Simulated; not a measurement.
# The crystal structure of Ca₂P₂O₇

Ca₂P₂O₇ in the monoclinic space group P2₁/c, a = 5.330 Å, b = 8.490 Å, c = 13.727 Å and β = 112.8°. The picture shows the structure after relaxing cell and atoms with r²SCAN.

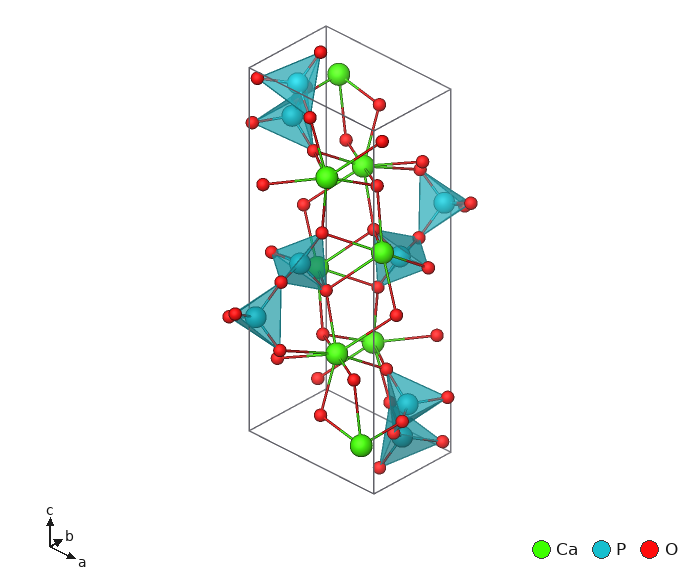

The P atoms sit inside the shaded polyhedra. The frame is the conventional cell. Atoms beyond the cell are drawn where they complete the neighbours of those inside.

Around each Ca lie eight O, 2.25–2.81 Å away. Around each P lie four O, at the corners of a distorted tetrahedron, 1.51–1.61 Å away. The PO₄ tetrahedra share corners with one another. The bonds link all atoms into one three-dimensional net.

With 4 formula units in a cell of 572.9 Å³ the density is 2.95 g/cm³. Whether Ca₂P₂O₇ takes this structure at room conditions isn't tested here.

Run time: 10 min on 4 threads of Arm Neoverse V2, shared host (cell relaxation, r2SCAN, Ca2P2O7, 44 atoms, k-mesh 6×3×2, cutoff 500 eV).
